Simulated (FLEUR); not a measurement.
# A series of single points on MnRu

System: MnRu (2 atoms in the cell).
Method: Kohn-Sham DFT of a periodic cell, PBEsol, all-electron, spin-polarised (FLEUR MaX-R8.1 (later development tree)).

The 7 runs differ only in the geometry, by an even scaling of the cell at fixed fractional positions. The structure derives from a Materials Project entry.

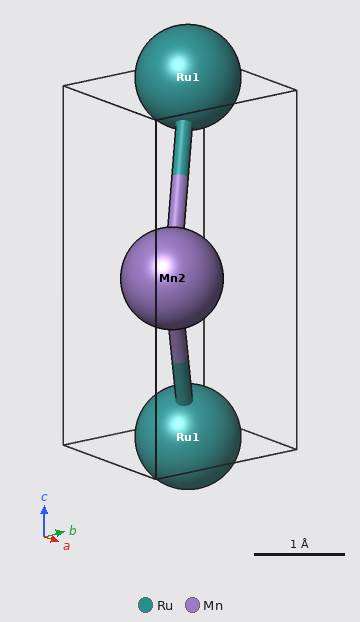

Figure 1. The structure of run 4 (ball-and-stick view of the cell of the calculation, seen slightly off an axis; atoms are numbered from 1 in the order of the input). An atom can appear more than once, as a periodic image.

### Input of run 4
```
<?xml version="1.0" encoding="UTF-8" standalone="no"?>
<fleurInput fleurInputVersion="0.39">
   <comment>
      MnRu                                                                                                
   </comment>
   <calculationSetup>
      <cutoffs Kmax="4.95" Gmax="15.3" GmaxXC="15.3" numbands="0"/>
      <scfLoop itmax="60" minDistance="0.00001" maxIterBroyd="15" imix="Anderson" alpha="0.05" precondParam="0.0" spinf="2.0" sdNocoIR="T"/>
      <coreElectrons ctail="T" frcor="F" kcrel="0" coretail_lmax="0"/>
      <xcFunctional name="PBEs" relativisticCorrections="F"/>
      <magnetism jspins="2"/>
      <soc l_soc="F" theta="0.0" phi="0.0" spav="F"/>
      <expertModes spex="0" secvar="F"/>
      <geometryOptimization l_f="T" forcealpha="1.0" forcemix="BFGS" epsdisp="0.0005" epsforce="0.0002"/>
      <ldaU l_linMix="F" mixParam="0.05" spinf="1.0"/>
   </calculationSetup>
   <cell>
      <bzIntegration valenceElectrons="31.0" mode="hist" fermiSmearingEnergy="0.00183747">
         <kPointListSelection listName="default-1"/>
         <!-- k-points included here -->
         <xi:include xmlns:xi="http://www.w3.org/2001/XInclude" href="kpts.xml"> </xi:include>
      </bzIntegration>
      <!-- symmetry operations included here -->
      <xi:include xmlns:xi="http://www.w3.org/2001/XInclude" href="sym.xml"> </xi:include>
      <bulkLattice scale="1.0">
         <bravaisMatrix>
            <row-1>    4.9609451965712328     0.0000000000000000     0.0000000000000000</row-1>
            <row-2>   -2.4804725982856164     4.2963045670266737     0.0000000000000000</row-2>
            <row-3>    0.0000000000000000     0.0000000000000000     7.6826950711030904</row-3>
         </bravaisMatrix>
      </bulkLattice>
   </cell>
   <atomSpecies>
      <species name="Ruthenium 1.001" element="Ru" atomicNumber="44">
         <mtSphere radius="2.23" gridPoints="761" logIncrement="0.017"/>
         <atomicCutoffs lmax="9" lnonsphr="9"/>
         <electronConfig flipSpins="F">
            <coreConfig>(1s1/2) (2s1/2) (2p1/2) (2p3/2) (3s1/2) (3p1/2) (3p3/2) (3d3/2) (3d5/2)</coreConfig>
            <valenceConfig>(4s1/2) (4p1/2) (4p3/2) (5s1/2) (4d3/2) (4d5/2)</valenceConfig>
            <stateOccupation state="(5s1/2)" spinUp="0.5" spinDown="0.5"/>
            <stateOccupation state="(4d3/2)" spinUp="1.4" spinDown="1.4"/>
            <stateOccupation state="(4d5/2)" spinUp="2.6005" spinDown="1.5995"/>
         </electronConfig>
         <energyParameters s="5" p="5" d="4" f="4"/>
         <lo type="SCLO" l="0" n="4" eDeriv="0"/>
         <lo type="SCLO" l="1" n="4" eDeriv="0"/>
         <lo type="SCLO" l="1" n="4" eDeriv="1"/>
         <lo type="SCLO" l="2" n="4" eDeriv="2"/>
         <lo type="SCLO" l="3" n="4" eDeriv="2"/>
      </species>
      <species name="Manganese 4.000" element="Mn" atomicNumber="25">
         <mtSphere radius="1.98" gridPoints="675" logIncrement="0.018"/>
         <atomicCutoffs lmax="8" lnonsphr="8"/>
         <electronConfig flipSpins="F">
            <coreConfig>(1s1/2) (2s1/2) (2p1/2) (2p3/2)</coreConfig>
            <valenceConfig>(3s1/2) (3p1/2) (3p3/2) (4s1/2) (3d3/2) (3d5/2)</valenceConfig>
            <stateOccupation state="(3d3/2)" spinUp="1.5" spinDown="0.5"/>
            <stateOccupation state="(3d5/2)" spinUp="3.0" spinDown="0.0"/>
         </electronConfig>
         <energyParameters s="4" p="4" d="3" f="4"/>
         <lo type="SCLO" l="0" n="3" eDeriv="0"/>
         <lo type="SCLO" l="1" n="3" eDeriv="0"/>
         <lo type="SCLO" l="1" n="3" eDeriv="1"/>
         <lo type="SCLO" l="2" n="3" eDeriv="2"/>
         <lo type="SCLO" l="3" n="4" eDeriv="2"/>
      </species>
   </atomSpecies>
   <atomGroups>
      <atomGroup species="Ruthenium 1.001">
         <relPos label="                   1">1.000/3.000 -1.000/3.000 .0000000000</relPos>
         <force calculate="T" relaxXYZ="TTT"/>
      </atomGroup>
      <atomGroup species="Manganese 4.000">
         <relPos label="                   2">-1.000/3.000 1.000/3.000 1.000/2.000</relPos>
         <force calculate="T" relaxXYZ="TTT"/>
      </atomGroup>
   </atomGroups>
   <output dos="F" band="F" slice="F">
      <checks vchk="F" cdinf="F"/>
      <bandDOS minEnergy="-.5*Htr" maxEnergy="0.5*Htr" sigma="0.015" storeEVData="T"/>
      <vacuumDOS vacdos="F" integ="F" star="F" nstars="0" locx1="0.0" locy1="0.0" locx2="0.0" locy2="0.0" nstm="0" tworkf="0.0"/>
      <unfoldingBand unfoldBand="F" supercellX="1" supercellY="1" supercellZ="1"/>
      <plotting iplot="0" polar="F">
         <plot TwoD="T" vec1="  1.0  0.0  0.0" vec2="  0.0  1.0  0.0" vec3="  0.0  0.0  1.0" zero="  0.0  0.0  0.0" file="plot"/>
      </plotting>
      <chargeDensitySlicing numkpt="0" minEigenval="0.0" maxEigenval="0.0" nnne="0" pallst="F"/>
      <specialOutput eonly="F"/>
      <moessbauerParams electricFieldGradient="T" isomerShift="T" coreHyperfine="T" valenceHyperfine="T"/>
      <magneticCircularDichroism mcd="F" energyLo="-10.0" energyUp="0.0"/>
   </output>
  <!-- We include the file relax.xml here to enable relaxations (see documentation) -->
  <xi:include xmlns:xi="http://www.w3.org/2001/XInclude" href="relax.xml"> <xi:fallback/> </xi:include>
</fleurInput>
```

Command:
```bash
inpgen -f crystal.txt -profile fastHighL; fleur_MPI
```

Lattice vectors (Å) and fractional positions of run 4:
```
   2.625219    0.000000    0.000000
  -1.312610    2.273506    0.000000
   0.000000    0.000000    4.065507
Ru  0.333333  0.666667  0.000000
Mn  0.666667  0.333333  0.500000
```

Run 3 has the same physical settings and fractional positions; its lattice vectors (Å) are:
```
   2.607600    0.000000    0.000000
  -1.303800    2.258248    0.000000
   0.000000    0.000000    4.038221
```

### Results, with one run withheld

```tsv
run	volume per atom (Å³)	free energy per atom, from the lowest run given (meV)
1	11.404	26.84
2	11.647	6.68
3	11.890	?
4	12.132	0.00
5	12.375	11.05
6	12.618	30.39
7	12.860	57.06
```

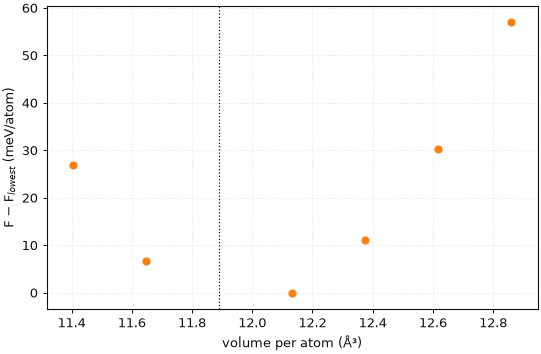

Figure 2. Free energy per atom of the runs given; the dotted line marks run 3.

What should run 3 give?

A cubic polynomial in V^(−2/3) (the Birch–Murnaghan form), fitted to the 6 runs given, misses them by at most 0.02 meV per atom. With x = V^(−2/3) − 0.18917 Å⁻², it reads F = 0.61803 − 2952.9 x + 7.4048e+05 x² + 1.0504e+06 x³ (meV per atom). At run 3 it gives −1.83 meV per atom, and the run itself gives −1.84. The fit has its minimum at 11.965 Å³ per atom, where V d²F/dV² gives 325 GPa. Cell shape and fractional positions are held, so this is the stiffness under even scaling; the relaxed bulk modulus wasn't computed.

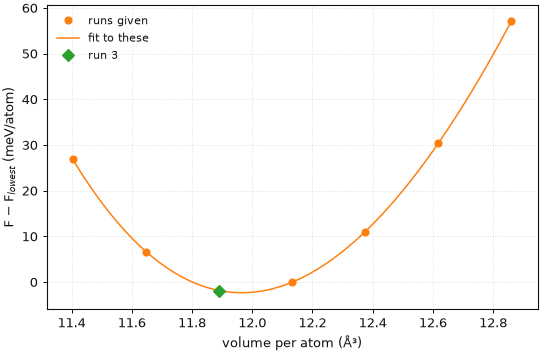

Figure 3. The fit and the withheld run.

### Output (run 3)
```
Welcome to FLEUR        (www.flapw.de)
      MaX-Release 8.1          (www.max-centre.eu)

 ========== k-point set info ==========
 Selected k-point list: default-1
 k-point list type: mesh
 12 x 12 x 7
 Number of k points: 76

 ------------Calculation Setup---------------------------
 Number of MPI-tasks      :            1
 Number of PE/node        :            1
 Number of OMP-threads    :            1
 Most efficient MPI parallelization for:
           1           2           4          19          38          76
 Additional eigenvalue parallelization possible
 Number of basis functions:          412
 Approximate size of matrices (H+S) per k-point:         0.005 GB
 --------------------------------------------------------

 Iteration:     1   Distance:      34.98869892 me/bohr^3

 Iteration:     2   Distance:      30.65671646 me/bohr^3

 Iteration:     3   Distance:      28.21971605 me/bohr^3

 Iteration:     4   Distance:      15.11169385 me/bohr^3

 Iteration:     5   Distance:      15.15824730 me/bohr^3

 Iteration:     6   Distance:      13.18694977 me/bohr^3

 Iteration:     7   Distance:      13.02606652 me/bohr^3

 Iteration:     8   Distance:       9.35534373 me/bohr^3

 Iteration:     9   Distance:      10.26707354 me/bohr^3

 Iteration:    10   Distance:      10.13733669 me/bohr^3

 Iteration:    11   Distance:       6.16552613 me/bohr^3

 Iteration:    12   Distance:       7.48324191 me/bohr^3

 Iteration:    13   Distance:       3.48896110 me/bohr^3

 Iteration:    14   Distance:       5.54989228 me/bohr^3

 Iteration:    15   Distance:       2.28841439 me/bohr^3

 Iteration:    16   Distance:       2.22076087 me/bohr^3

 Iteration:    17   Distance:       2.14394040 me/bohr^3

 Iteration:    18   Distance:       1.59510409 me/bohr^3

 Iteration:    19   Distance:       0.57753364 me/bohr^3

 Iteration:    20   Distance:       0.54525717 me/bohr^3

 Iteration:    21   Distance:       0.40573322 me/bohr^3

 Iteration:    22   Distance:       0.23970177 me/bohr^3

 Iteration:    23   Distance:       0.21875942 me/bohr^3

 Iteration:    24   Distance:       0.07837599 me/bohr^3

 Iteration:    25   Distance:       0.07658143 me/bohr^3

 Iteration:    26   Distance:       0.01181554 me/bohr^3

 Iteration:    27   Distance:       0.01440598 me/bohr^3

 Iteration:    28   Distance:       0.00252044 me/bohr^3

 Iteration:    29   Distance:       0.00140196 me/bohr^3

 Iteration:    30   Distance:       0.00107013 me/bohr^3

 Iteration:    31   Distance:       0.00096178 me/bohr^3

 Iteration:    32   Distance:       0.00057826 me/bohr^3

 Iteration:    33   Distance:       0.00026104 me/bohr^3

 Iteration:    34   Distance:       0.00014707 me/bohr^3

 Iteration:    35   Distance:       0.00008867 me/bohr^3

 Iteration:    36   Distance:       0.00008898 me/bohr^3

 Iteration:    37   Distance:       0.00004337 me/bohr^3

 Iteration:    38   Distance:       0.00001618 me/bohr^3

 Iteration:    39   Distance:       0.00000490 me/bohr^3

 ********************************************************************
 Run finished successfully
 Stop message:
   all done
 ********************************************************************
```

Wall time of the runs with 2 atoms in the input: PBEsol equation of state (6 runs), 5.5 to 10 min each; PBEsol single point, 13 min. They ran on one thread of Arm Neoverse V2. Each time covers all that its run computed. The hosts were shared with other jobs.
